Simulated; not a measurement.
# TlPd3 (I4/mmm): equation of state with a fit, by script

Wanted for TlPd3 (I4/mmm): an equation of state with a fit.

Computed with an electronic-structure code, driven from Python. Level of theory: DFT r2SCAN, plane waves, PAW.

### Step 1. The structure

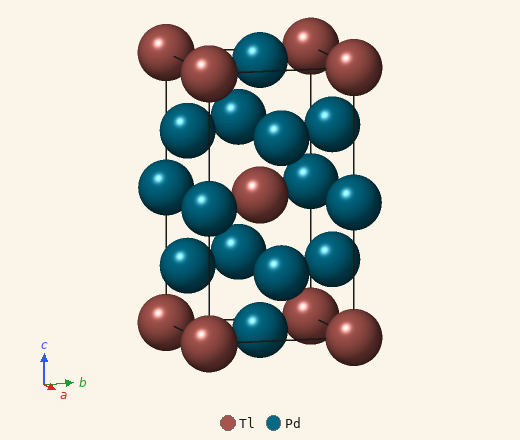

The starting structure, viewed slightly off an axis; thallium brown, palladium blue. The cell is the conventional one. Atoms on cell faces are repeated.

No structure file is read: the coordinates are typed or built in the script.

### Step 2. Script

The input, run_eos.py:

```python
"""Equation of state of TlPd3."""

import warnings

import dft as az
from ase.eos import EquationOfState
from ase.units import GPa
import numpy as np

vectors0 = np.array([
    [-2.073, 2.073, 3.7485],
    [2.073, -2.073, 3.7485],
    [2.073, 2.073, -3.7485],
])
sites = [
    ("Tl", (0.0, 0.0, 0.0)),
    ("Pd", (0.75, 0.25, 0.5)),
    ("Pd", (0.25, 0.75, 0.5)),
    ("Pd", (0.5, 0.5, 0.0)),
]


def on_lattice(cell):
    crystal = az.Crystal(lattice=az.Lattice.of(cell))
    for symbol, position in sites:
        crystal = crystal.atom(symbol, position)
    return crystal


def main() -> None:
    warnings.simplefilter("ignore", az.DeckWarning)

    # scale the volume, keep shape and fractions
    volumes, energies = [], []
    for scale in np.linspace(0.92, 1.08, 7):
        cell = vectors0 * scale ** (1 / 3)
        setup = (
            on_lattice(cell).calculation()
            .functional(az.Functional.R2SCAN)
            .basis(380)
            .accuracy("low")
            .occupations("methfessel_paxton", width=0.1)
            .mixing("anderson", preconditioner="resta")
            .initial_density(normalization="atom")
            .kpoints(8, 8, 8)
        )
        report = setup.run().report
        volumes.append(abs(np.linalg.det(cell)) / len(sites))
        energies.append(report["free_energy_ev"] / len(sites))
        print(f"V = {volumes[-1]:8.4f} A^3/atom  F = {energies[-1]:.5f} eV/atom")

    eos = EquationOfState(volumes, energies, eos="vinet")
    v0, e0, bulk = eos.fit()
    print(f"V0 = {v0:.4f} A^3/atom, E0 = {e0:.5f} eV/atom, B = {bulk / GPa:.1f} GPa")
    eos.plot("eos.png")


if __name__ == "__main__":
    main()
```

### Step 3. The run

Started as:

```bash
python run_eos.py
```

What it wrote:

```text
V =  14.8199 A^3/atom  F = -8104.09129 eV/atom
V =  15.2494 A^3/atom  F = -8104.14033 eV/atom
V =  15.6790 A^3/atom  F = -8104.17205 eV/atom
V =  16.1085 A^3/atom  F = -8104.18916 eV/atom
V =  16.5381 A^3/atom  F = -8104.19391 eV/atom
V =  16.9677 A^3/atom  F = -8104.18832 eV/atom
V =  17.3972 A^3/atom  F = -8104.17402 eV/atom
V0 = 16.5086 A^3/atom, E0 = -8104.19394 eV/atom, B = 150.1 GPa
```

Wall time 67 s (1 thread of Arm Neoverse V2, shared host); peak memory 0.49 GiB.

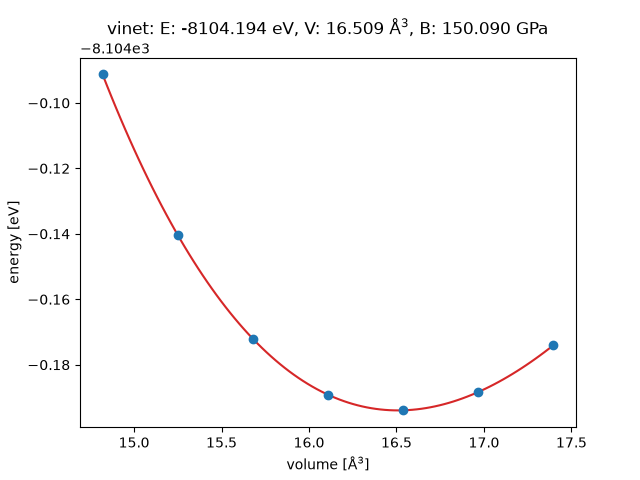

eos.png, as the script drew it.

### Step 4. The runs side by side

From the records of these 7 runs:

```csv
run,volume (Å³/atom),energy from run 5 (meV/atom),SCF cycles,CPU time (s)
1,14.820,102.62,9,8.9
2,15.249,53.58,9,8.9
3,15.679,21.87,9,8.9
4,16.109,4.75,9,9.2
5,16.538,0.00,9,9.4
6,16.968,5.60,9,9.5
7,17.397,19.90,9,9.5
```

Energies are free energies F = E - TS of the smeared occupations. 

### Step 5. Summary of results

```
                      quantity            value
                 runs compared                7
               range of energy  102.62 meV/atom
lowest point, volume (Å³/atom)           16.538
```

Runs 1, 2, 3, 4, 5, 6, 7: each has a cutoff under the recommended one, so what rests on them isn't a property of the system. A third-order Birch-Murnaghan fit through the 7 points (the script's own form differs a little) has its minimum at 16.51 Å³ an atom, 2.5 % above the typed cell, with a bulk modulus of 150 GPa and dB/dP = 5.6. From that minimum the energy rises by 102.7 meV an atom on the compressed side and 19.9 meV on the expanded side. What to keep in mind:
- The cutoff lies under the one recommended for these potentials.
- Spin is left out of this run.
- Shape and fractional positions are held along the curve, so the bulk modulus is an upper value where they are free to relax.
- Under the recommended cutoff a pressure can be off by several GPa, even in sign.
- The mesh is modest for a metal, so energies can be off by several to tens of meV an atom and pressures by half a GPa or more; differences at equal mesh fare better.
- Spin-orbit coupling, which matters for elements this heavy, is left out.
- The script silences the warnings on its input, which a real study should read.
